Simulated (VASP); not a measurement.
# MnS: convergence with the SCF solver and smearing

A convergence test on MnS: the SCF solver and smearing. The series runs use PBE. The SCF solver tried: ALGO = Normal; ALGO = Fast; ALGO = VeryFast; ALGO = All; ALGO = Damped; AMIX = 0.1, BMIX = 0.01; AMIX = 0.8; IMIX = 1, AMIX = 0.2. The smearing tried: ISMEAR = 0, SIGMA = 0.01; ISMEAR = 0, SIGMA = 0.05; ISMEAR = 0, SIGMA = 0.1; ISMEAR = 0, SIGMA = 0.2; ISMEAR = 0, SIGMA = 0.5; ISMEAR = 1, SIGMA = 0.01; ISMEAR = 1, SIGMA = 0.05; ISMEAR = 1, SIGMA = 0.1; ISMEAR = 1, SIGMA = 0.2; ISMEAR = 1, SIGMA = 0.5; ISMEAR = -5. The start is a computed cell from the Materials Project.

Program: VASP 6.6.1. Level of theory: PBE, spin-polarised from a ferromagnetic start; plane waves and PAW (Mn_pv, S). Results are calculated unless marked as measured.

**1. Starting point**

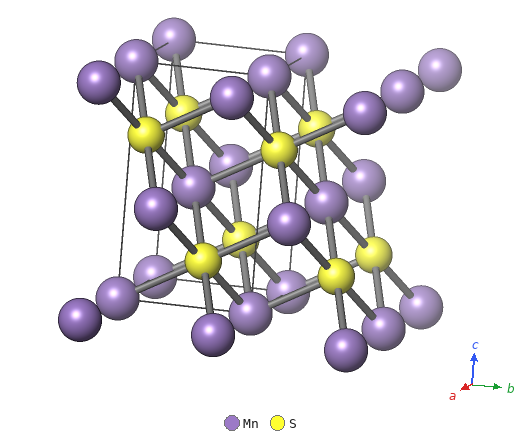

The starting structure, seen slightly off an axis (manganese light purple, sulfur yellow). 2×2×1 cells are drawn. Bonds to atoms that aren't drawn are left out. Some periodic images of atoms are drawn too.

**2. SCF solver: ALGO = Normal**

All solvers should reach one answer; they differ in cycles and robustness. PBE, the usual starting point, adds the gradient of the density.

The input, INCAR:

```
SYSTEM = MnS
PREC = Accurate
ENCUT = 400
EDIFF = 1E-06
NELM = 100
ISMEAR = -1
SIGMA = 0.05
LREAL = .FALSE.
ALGO = Normal
GGA = PE
NBANDS = 32
ISPIN = 2
MAGMOM = 4 4 0 0
LASPH = .TRUE.
LMAXMIX = 4
LORBIT = 11
LWAVE = .FALSE.
LCHARG = .FALSE.
KPAR = 4
ISIF = 2
```

The input, POSCAR:

```
MnS
1.0
   -3.6599920274      0.0000000000      0.0000000000
    1.8299960137     -3.1696460735      0.0000000000
    1.8299960137      1.0565486912      5.9418405555
Mn S
2 2
Direct
    0.0000000000      0.0000000000      0.0000000000
    0.0000000000      0.5000000000      0.5000000000
    0.4999991000      0.7499995500      0.2499986500
    0.5000009000      0.2500004500      0.7500013500
```

The input, KPOINTS:

```
Automatic mesh
0
Gamma
9 9 9
0 0 0
```

Potentials, in the order of the species: Mn_pv and S (PBE family, release 64).

Command:

```bash
mpirun -np 4 vasp_std
```

The log of the run:

```text
[banner, memory and clock lines left out]
running    4 mpi-ranks, on    1 nodes
 distrk:  each k-point on    1 cores,    4 groups
 distr:  one band on    1 cores,    1 groups

 POSCAR found type information on POSCAR MnS
 POSCAR found :  2 types and       4 ions
 LDA part: xc-table for (Slater+PW92), standard interpolation
 POSCAR, INCAR and KPOINTS ok, starting setup
 FFT: planning ... GRIDC
 FFT: planning ... GRID_SOFT
 FFT: planning ... GRID
 WAVECAR not read
 entering main loop
       N       E                     dE             d eps       ncg     rms          rms(c)
DAV:   1     0.337444577076E+03    0.33744E+03   -0.17896E+04 11768   0.108E+03
DAV:   2    -0.795248536146E+01   -0.34540E+03   -0.32528E+03 11416   0.337E+02
DAV:   3    -0.300269497262E+02   -0.22074E+02   -0.21719E+02 13208   0.928E+01
DAV:   4    -0.304286717973E+02   -0.40172E+00   -0.40127E+00 11696   0.129E+01
DAV:   5    -0.304359539059E+02   -0.72821E-02   -0.72815E-02 13216   0.188E+00    0.165E+01
DAV:   6    -0.282914500812E+02    0.21445E+01   -0.11663E+01 12088   0.347E+01    0.152E+01
DAV:   7    -0.281601831072E+02    0.13127E+00   -0.19001E+00 11736   0.145E+01    0.872E+00
DAV:   8    -0.281666291419E+02   -0.64460E-02   -0.99209E-02 12368   0.208E+00    0.493E+00
DAV:   9    -0.281568287173E+02    0.98004E-02   -0.35332E-02 11752   0.154E+00    0.806E-01
DAV:  10    -0.281606819056E+02   -0.38532E-02   -0.84210E-03 11992   0.586E-01    0.194E-01
DAV:  11    -0.281609096706E+02   -0.22777E-03   -0.10784E-03 11864   0.202E-01    0.124E-01
DAV:  12    -0.281609875690E+02   -0.77898E-04   -0.25159E-04 12008   0.803E-02    0.102E-01
DAV:  14    -0.281610145934E+02   -0.14543E-04   -0.11234E-05 11408   0.213E-02    0.225E-02
DAV:  15    -0.281610161949E+02   -0.16015E-05   -0.45069E-06 12192   0.119E-02    0.387E-03
DAV:  16    -0.281610164870E+02   -0.29211E-06   -0.21620E-07  6152   0.310E-03
   1 F= -.28161016E+02 E0= -.28153778E+02  d E =-.144763E-01  mag=     9.3105
```

Elapsed: 38 s, on 4 MPI ranks of Intel Xeon 6975P-C (Granite Rapids), shared host; peak memory 1.2 GiB; 2.4 min of CPU time.

Lines that name or quote the potential files are left out of all logs, and their timing lines are given in words.

From OUTCAR (step 2):

```text
ion  position               nearest neighbor table
   1  0.000  0.000  0.000-   3 2.58   4 2.58   4 2.58   3 2.58   4 2.58   3 2.58
   2  0.000  0.500  0.500-   3 2.58   4 2.58   4 2.58   3 2.58   4 2.58   3 2.58
   3  0.500  0.750  0.250-   1 2.58   1 2.58   1 2.58   2 2.58   2 2.58   2 2.58
   4  0.500  0.250  0.750-   1 2.58   1 2.58   1 2.58   2 2.58   2 2.58   2 2.58

  LATTYP: Found a trigonal (rhomboedric) cell.
 ALAT       =     6.3063975243
 COS(alpha) =     0.8315901082

 Subroutine GETGRP returns: Found 12 space group operations
 (whereof 12 operations were pure point group operations)

The static configuration has the point symmetry D_3d.

 Found     85 irreducible k-points:

   k-points           NKPTS =     85   k-points in BZ     NKDIM =     85   number of bands    NBANDS=     32

   dimension x,y,z NGX =    24 NGY =   24 NGZ =   42
   dimension x,y,z NGXF=    48 NGYF=   48 NGZF=   84

   ENCUT  =  400.0 eV  29.40 Ry    5.42 a.u.   5.97  5.97 10.28*2*pi/ulx,y,z

   NELECT =      38.0000    total number of electrons

 k-points in reciprocal lattice and weights: Automatic mesh
   0.00000000  0.00000000  0.00000000       0.001
   0.11111111 -0.00000000  0.00000000       0.008
   0.22222222 -0.00000000  0.00000000       0.008
   0.33333333 -0.00000000 -0.00000000       0.008
   0.44444444 -0.00000000  0.00000000       0.008
   0.00000000  0.11111111 -0.00000000       0.008
   0.11111111  0.11111111  0.00000000       0.016
   0.22222222  0.11111111 -0.00000000       0.016
   0.33333333  0.11111111 -0.00000000       0.016
[...]
0.00000000  0.00000000  0.44444444       0.003
   0.11111111 -0.00000000  0.44444444       0.008

 average (electrostatic) potential at core
       1 -68.2892       2 -68.2886       3 -85.1011       4 -85.1011

 E-fermi :   6.9403

 spin component 1
 k-point     1 :       0.0000    0.0000    0.0000
  band No.  band energies     occupation
    ...
     18       4.0872      1.00000
     19       4.4838      1.00000
     20       4.9983      1.00000
     21       4.9983      1.00000
     22       5.0473      1.00000
     23       7.4002      0.00010
     24       7.4002      0.00010
     25       8.8166      0.00000
     26       9.7183      0.00000
     27      12.2789      0.00000
    ...

 k-point     2 :       0.1111   -0.0000    0.0000
  band No.  band energies     occupation
    ...
     20       4.5379      1.00000
     21       5.4393      1.00000
     22       5.4708      1.00000
     23       6.7743      0.96507
     24       6.9352      0.52517
     25       9.5863      0.00000
     26      10.4666      0.00000
     27      11.8351      0.00000
     28      12.9601      0.00000
     29      14.5871      0.00000
    ...

 k-point     3 :       0.2222   -0.0000    0.0000
  band No.  band energies     occupation
    ...
     20       4.4049      1.00000
     21       5.8382      1.00000
     22       5.9775      1.00000
     23       6.1979      1.00000
     24       6.2156      1.00000
     25      10.2032      0.00000
     26      10.5562      0.00000
     27      12.5241      0.00000
     28      13.8788      0.00000
     29      14.4703      0.00000
    ...

 k-point     4 :       0.3333   -0.0000   -0.0000
  band No.  band energies     occupation
    ...
     20       4.3582      1.00000
     21       4.9824      1.00000
     22       5.1279      1.00000
     23       6.8954      0.71056
     24       6.9006      0.68830
     25       8.9933      0.00000
     26      10.3297      0.00000
     27      12.8164      0.00000
     28      13.2040      0.00000
     29      13.2547      0.00000
    ...

 k-point     5 :       0.4444   -0.0000    0.0000
  band No.  band energies     occupation
    ...
     18       4.0713      1.00000
     19       4.2517      1.00000
     20       4.2528      1.00000
     21       4.4527      1.00000
     22       4.7765      1.00000
     23       7.3376      0.00035
     24       7.3417      0.00033
     25       7.9851      0.00000
     26       9.8450      0.00000
     27      12.4194      0.00000
    ...

 k-point     6 :       0.0000    0.1111   -0.0000
  band No.  band energies     occupation
    ...
     19       4.4562      1.00000
     20       4.7496      1.00000
     21       5.1530      1.00000
     22       5.4428      1.00000
     23       6.6017      0.99885
     24       7.1718      0.00964
     25       9.5802      0.00000
     26      10.4035      0.00000
     27      12.0091      0.00000
     28      12.7433      0.00000
    ...

  Total       -0.9779159     -0.9779159     -0.7629331      0.0000000     -0.0000000      0.0000000
  in kB      -22.7300395    -22.7300395    -17.7331203      0.0000000     -0.0000000      0.0000000
  external PRESSURE =     -21.0643998 kB  Pullay stress =       0.0000000 kB

  energy-cutoff  :      400.00
  volume of cell :       68.93
      direct lattice vectors                 reciprocal lattice vectors
    -3.659992027  0.000000000  0.000000000    -0.273224639 -0.157746319  0.112198680
     1.829996014 -3.169646074  0.000000000     0.000000000 -0.315492638  0.056099340
     1.829996014  1.056548691  5.941840555     0.000000000  0.000000000  0.168298020

 POSITION                                       TOTAL-FORCE (eV/Angst)
 -----------------------------------------------------------------------------------
      0.00000      0.00000      0.00000        -0.000000     -0.000000      0.000000
      1.83000     -1.05655      2.97092        -0.000000     -0.000000     -0.000000
      0.00000     -2.11310      1.48545        -0.000000      0.000000      0.000000
     -0.00000      0.00000      4.45639         0.000000      0.000000      0.000000
 -----------------------------------------------------------------------------------
    total drift:                                0.000000      0.000000      0.000000

  FREE ENERGIE OF THE ION-ELECTRON SYSTEM (eV)
  ---------------------------------------------------
  free  energy   TOTEN  =       -28.1610164870 eV

  energy  without entropy=      -28.1465402300  energy(sigma->0) =      -28.15377836

 total charge
# of ion       s       p       d       tot
------------------------------------------
    1        0.219   6.170   4.939  11.329
    2        0.219   6.170   4.939  11.329
    3        1.328   2.404   0.000   3.732
    4        1.328   2.404   0.000   3.732
--------------------------------------------------
tot          3.094  17.149   9.878  30.122

 magnetization (x)
# of ion       s       p       d       tot
------------------------------------------
    1        0.052   0.040   4.122   4.214
    2        0.052   0.040   4.122   4.214
    3        0.027   0.075   0.000   0.102
    4        0.027   0.075   0.000   0.102
--------------------------------------------------
tot          0.158   0.229   8.244   8.632

[... 6 further parts left out ...]
```

The magnetic state follows from one typed start and may not be the lowest.

This step gave:

```yaml
scf_cycles: 16
electrons: 38
bands: 32
irreducible_k_points: 85
symmetry_operations: 12
free_energy_toten: -28.16 eV
energy_at_zero_smearing: -28.15 eV
fermi_energy: 6.940 eV
pressure: -2.106 GPa
moment_of_the_cell_from_the_last_line_of_the_log: 9.310 μB
metallic: yes
```

Spin moment in the PAW sphere by atom:

| atom | spin moment in the PAW sphere (μB) |
| --- | --- |
| Mn1 | 4.21 |
| Mn2 | 4.21 |
| S3 | 0.10 |
| S4 | 0.10 |

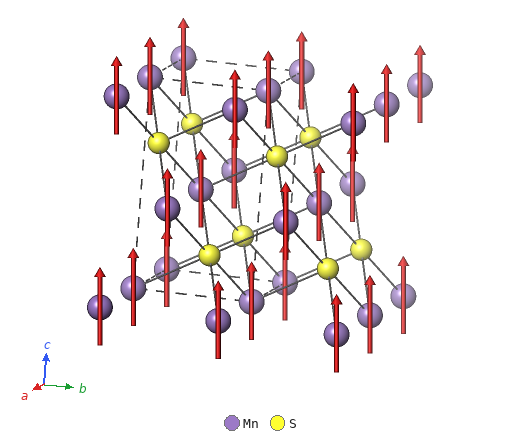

Spin moment in the PAW sphere as arrows, the longest 4.21 μB. Up and down stand for the sign. Arrows give size and sign along the axis of quantisation, drawn up and down the page. Bonds to atoms that aren't drawn are left out. 2×2×1 cells are drawn. Some periodic images of atoms are drawn too.

The series starts at -7.0384 eV an atom and -2.11 GPa, after 16 cycles in 38 s.

**3. SCF solver: ALGO = Fast**

Changes to INCAR since step 2:

```diff
@@ -8,3 +8,3 @@
 LREAL = .FALSE.
-ALGO = Normal
+ALGO = Fast
 GGA = PE
```

POSCAR is that of step 2.

KPOINTS is that of step 2.

Command:

```bash
mpirun -np 4 vasp_std
```

The log of the run:

```text
[... set-up lines as in an earlier step ...]
 entering main loop
       N       E                     dE             d eps       ncg     rms          rms(c)
[... 5 cycles as in an earlier step ...]
RMM:   6    -0.283303449463E+02    0.21056E+01   -0.12325E+01 11913   0.215E+01    0.160E+01
RMM:   7    -0.281617047497E+02    0.16864E+00   -0.10757E+00 11656   0.679E+00    0.866E+00
RMM:   8    -0.281606800739E+02    0.10247E-02   -0.14512E-01 12547   0.228E+00    0.464E+00
RMM:   9    -0.281577013372E+02    0.29787E-02   -0.57882E-02 12476   0.159E+00    0.545E-01
[...]
RMM:  14    -0.281610037152E+02   -0.24928E-04   -0.63371E-05 12202   0.542E-02    0.628E-02
RMM:  15    -0.281610158603E+02   -0.12145E-04   -0.22046E-05 12231   0.302E-02    0.203E-02
RMM:  16    -0.281610164487E+02   -0.58843E-06   -0.35769E-06 11152   0.123E-02
   1 F= -.28161016E+02 E0= -.28153780E+02  d E =-.144738E-01  mag=     9.3106
```

It took 45 s on 4 MPI ranks; peak memory 1.2 GiB.

OUTCAR, selected parts (step 3):

```text
  Total       -0.9732130     -0.9732130     -0.7582467      0.0000000     -0.0000000      0.0000000
  in kB      -22.6207288    -22.6207288    -17.6241928      0.0000000     -0.0000000      0.0000000
  external PRESSURE =     -20.9552168 kB  Pullay stress =       0.0000000 kB

 POSITION                                       TOTAL-FORCE (eV/Angst)
 -----------------------------------------------------------------------------------
      0.00000      0.00000      0.00000         0.000000      0.000000     -0.000000
      1.83000     -1.05655      2.97092        -0.000000     -0.000000      0.000000
      0.00000     -2.11310      1.48545         0.000000      0.000000     -0.000000
     -0.00000      0.00000      4.45639        -0.000000      0.000000     -0.000000
 -----------------------------------------------------------------------------------
    total drift:                                0.000000      0.000000      0.000000

  FREE ENERGIE OF THE ION-ELECTRON SYSTEM (eV)
  ---------------------------------------------------
  free  energy   TOTEN  =       -28.1610164487 eV

  energy  without entropy=      -28.1465426229  energy(sigma->0) =      -28.15377954

[... 3 parts as in an earlier step ...]

[... 1 further part left out ...]
[key lines of the parts left out:]
E-fermi :   6.9402
```

Against the first of the series the energy stays within 0.01 meV an atom; the pressure moves by +0.01 GPa, after 16 cycles in 45 s.

**4. SCF solver: ALGO = VeryFast**

Changes to INCAR since step 3:

```diff
@@ -8,3 +8,3 @@
 LREAL = .FALSE.
-ALGO = Fast
+ALGO = VeryFast
 GGA = PE
```

POSCAR is that of step 3.

KPOINTS is that of step 3.

Command:

```bash
mpirun -np 4 vasp_std
```

The log of the run:

```text
[... set-up lines as in an earlier step ...]
 entering main loop
       N       E                     dE             d eps       ncg     rms          rms(c)
RMM:   1    -0.436277731993E+02   -0.43628E+02   -0.18258E+04  5440   0.960E+02
RMM:   2    -0.500343976367E+02   -0.64066E+01   -0.35394E+03  5440   0.275E+02
RMM:   3    -0.198143398830E+02    0.30220E+02   -0.54704E+02  5440   0.136E+02
RMM:   4    -0.279414728248E+02   -0.81271E+01   -0.80899E+01  5440   0.589E+01
[...]
RMM:  22    -0.281610181488E+02   -0.44062E-05   -0.73777E-06 11791   0.183E-02    0.217E-02
RMM:  23    -0.281610163870E+02    0.17618E-05   -0.29151E-06 10795   0.965E-03    0.493E-03
RMM:  24    -0.281610164258E+02   -0.38857E-07   -0.52001E-07  8164   0.463E-03
   1 F= -.28161016E+02 E0= -.28153778E+02  d E =-.144766E-01  mag=     9.3104
```

It took 59 s on 4 MPI ranks; peak memory 1.2 GiB; 3.7 min of CPU time.

OUTCAR, selected parts (step 4):

```text
  Total       -0.9776858     -0.9776858     -0.7627485      0.0000000     -0.0000000      0.0000000
  in kB      -22.7246913    -22.7246913    -17.7288285      0.0000000     -0.0000000      0.0000000
  external PRESSURE =     -21.0594037 kB  Pullay stress =       0.0000000 kB

 POSITION                                       TOTAL-FORCE (eV/Angst)
 -----------------------------------------------------------------------------------
      0.00000      0.00000      0.00000         0.000000      0.000000      0.000000
      1.83000     -1.05655      2.97092         0.000000     -0.000000     -0.000000
      0.00000     -2.11310      1.48545         0.000000     -0.000000      0.000000
     -0.00000      0.00000      4.45639        -0.000000     -0.000000      0.000000
 -----------------------------------------------------------------------------------
    total drift:                                0.000000      0.000000      0.000000

  FREE ENERGIE OF THE ION-ELECTRON SYSTEM (eV)
  ---------------------------------------------------
  free  energy   TOTEN  =       -28.1610164258 eV

  energy  without entropy=      -28.1465398408  energy(sigma->0) =      -28.15377813

[... 3 parts as in an earlier step ...]

[... 1 further part left out ...]
[key lines of the parts left out:]
E-fermi :   6.9403
```

Against the first of the series the energy stays within 0.01 meV an atom and the pressure within 0.01 GPa, after 24 cycles in 59 s.

**5. SCF solver: ALGO = All**

Changes to INCAR since step 4:

```diff
@@ -8,3 +8,3 @@
 LREAL = .FALSE.
-ALGO = VeryFast
+ALGO = All
 GGA = PE
```

POSCAR is that of step 4.

KPOINTS is that of step 4.

Command:

```bash
mpirun -np 4 vasp_std
```

The log of the run:

```text
[... set-up lines as in an earlier step ...]
 entering main loop
       N       E                     dE             d eps       ncg     rms           ort
DAV:   1     0.337444577076E+03    0.33744E+03   -0.18572E+04  2720   0.119E+03
DAV:   2    -0.795248536146E+01   -0.34540E+03   -0.32528E+03  2720   0.337E+02
DAV:   3    -0.300269497262E+02   -0.22074E+02   -0.21719E+02  2720   0.928E+01
DAV:   4    -0.304286717973E+02   -0.40172E+00   -0.40127E+00  2720   0.129E+01
DAV:   5    -0.304359539059E+02   -0.72821E-02   -0.72815E-02  2720   0.188E+00
SDA:   6    -0.199039782891E+02    0.10532E+02   -0.72815E-02  2720   0.532E+02   0.000E+00
 gam= 0.000 g(H,U,f)=  0.295E+02 0.216E+02 0.216E+01 ort(H,U,f) = 0.000E+00 0.000E+00 0.000E+00
 gam= 0.000 trial= 0.400  step=  0.2672 mean=  0.4000
CGA:   7    -0.268158209536E+02   -0.69118E+01   -0.71132E+01  2720   0.506E+01   0.381E+00
 gam= 0.095 g(H,U,f)=  0.364E+01 0.140E+01 0.252E-01 ort(H,U,f) =-0.493E+01 0.524E+01 0.784E-01
 gam= 0.095 trial= 0.387  step=  0.4061 mean=  0.3867
[...]
gam= 0.290 trial= 0.494  step=  0.6802 mean=  0.4943
CGA:  15    -0.281609835534E+02   -0.13555E-03   -0.13586E-03  2720   0.866E-04  -0.354E-05
 gam= 0.218 g(H,U,f)=  0.815E-04 0.379E-05 0.137E-05 ort(H,U,f) =-0.188E-04 0.122E-06 0.151E-04
 gam= 0.218 trial= 0.513  step=  0.6310 mean=  0.5129
CGA:  16    -0.281610105365E+02   -0.26983E-04   -0.27082E-04  2720   0.148E-04  -0.167E-05
 gam= 0.171 g(H,U,f)=  0.136E-04 0.104E-05 0.130E-06 ort(H,U,f) =-0.454E-05 0.150E-05 0.138E-05
 gam= 0.171 trial= 0.525  step=  0.6208 mean=  0.5247
CGA:  17    -0.281610150754E+02   -0.45389E-05   -0.45108E-05  2720   0.283E-05   0.567E-06
 gam= 0.191 g(H,U,f)=  0.239E-05 0.427E-06 0.103E-07 ort(H,U,f) =-0.132E-06 0.632E-06 0.663E-07
 gam= 0.191 trial= 0.534  step=  0.6901 mean=  0.5343
CGA:  18    -0.281610160793E+02   -0.10039E-05   -0.10129E-05  2720   0.779E-06  -0.117E-06
 gam= 0.275 g(H,U,f)=  0.658E-06 0.112E-06 0.865E-08 ort(H,U,f) =-0.275E-06 0.134E-06 0.236E-07
 gam= 0.275 trial= 0.550  step=  0.8335 mean=  0.5499
CGA:  19    -0.281610163655E+02   -0.28622E-06   -0.31109E-06  2720   0.337E-06  -0.175E-06
 gam= 0.433 g(H,U,f)=  0.288E-06 0.462E-07 0.258E-08 ort(H,U,f) =-0.202E-06 0.333E-07-0.602E-08
 gam= 0.433 trial= 0.578  step=  0.5616 mean=  0.5783
 final diagonalization occupied
   1 F= -.28161016E+02 E0= -.28153780E+02  d E =-.144734E-01  mag=     9.3105
```

Wall time 54 s (4 MPI ranks); peak memory 2 GiB; 3.4 min of CPU time.

OUTCAR, selected parts (step 5):

```text
  Total       -0.9751899     -0.9751899     -0.7601845      0.0000000     -0.0000000      0.0000000
  in kB      -22.6666784    -22.6666784    -17.6692326      0.0000000     -0.0000000      0.0000000
  external PRESSURE =     -21.0008632 kB  Pullay stress =       0.0000000 kB

 POSITION                                       TOTAL-FORCE (eV/Angst)
 -----------------------------------------------------------------------------------
      0.00000      0.00000      0.00000         0.000000     -0.000000     -0.000000
      1.83000     -1.05655      2.97092         0.000000     -0.000000      0.000000
      0.00000     -2.11310      1.48545        -0.000000      0.000000     -0.000000
     -0.00000      0.00000      4.45639        -0.000000      0.000000     -0.000000
 -----------------------------------------------------------------------------------
    total drift:                                0.000000      0.000000      0.000000

  FREE ENERGIE OF THE ION-ELECTRON SYSTEM (eV)
  ---------------------------------------------------
  free  energy   TOTEN  =       -28.1610163655 eV

  energy  without entropy=      -28.1465429582  energy(sigma->0) =      -28.15377966

[... 3 parts as in an earlier step ...]

[... 1 further part left out ...]
[key lines of the parts left out:]
E-fermi :   6.9404
```

Against the first of the series the energy stays within 0.01 meV an atom; the pressure moves by +0.01 GPa, after 19 cycles in 54 s.

(Continued in part 2 of 4.)

[Lines on the potential files, build, host, timing and source positions are cut from VASP's logs without a mark.]

[Logs are printed without paths, hosts, clocks, repeated set-up lines and the standing remarks that a program may print on its own settings, such as how far it seeks lower states.]

[Hosts, paths, dates, database ids (printed as entryN), source tags and the programs' standing remarks are cut or masked in the printed files.]

[A measured line is paired with the nearest computed mode of its activity, which favours agreement.]

[In band tables of VASP the shares of atoms and orbitals are scaled to a sum of 1 inside the atoms' spheres.]
